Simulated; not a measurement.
# Br on the F site in MgF₂: how the atoms around it move

Br on the F site in MgF₂, a crystal with space group P4₂/mnm: charge state −1, in a supercell of 72 atoms whose total spin moment was set to 1 μB. The atoms were relaxed with PBEsol.

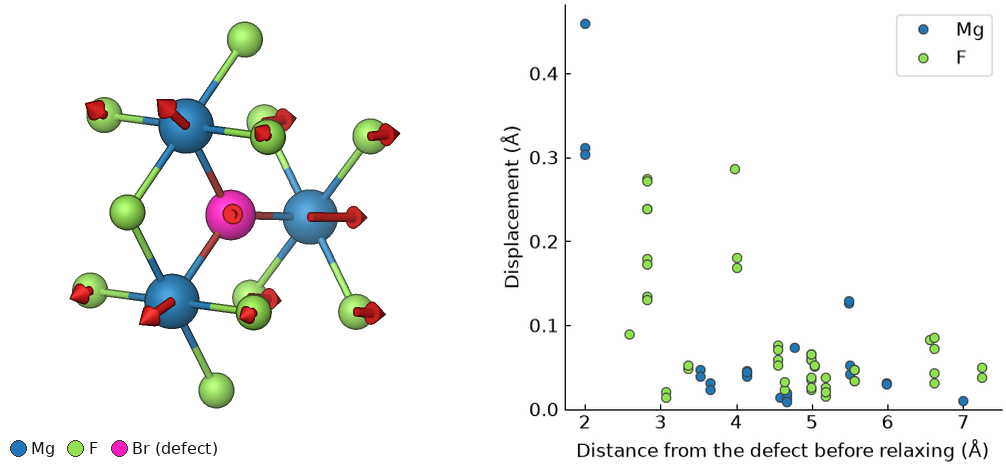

Left: the surroundings of the defect before relaxing, with arrows 3 times as long as the displacements. Right: how far each other atom moves.

The nearest neighbours of the Br atom are three Mg. Their distance from it grows from 2.00 to 2.36 Å on average. They don't all do so alike: afterwards they lie between 2.32 and 2.38 Å away. Br itself leaves the site's centre by 0.16 Å. The largest displacement of another atom is 0.46 Å; beyond 4.6 Å, half the shortest distance between a defect and its periodic image, no atom moves by more than 0.13 Å.

Cost of the run (relaxation of atoms, PBEsol, spin-polarised, Mg24BrF47, 72 atoms, charge -1, k-mesh 1×1×1, cutoff 420 eV): 4.2 min of wall time on 4 threads of Arm Neoverse V1, shared host.
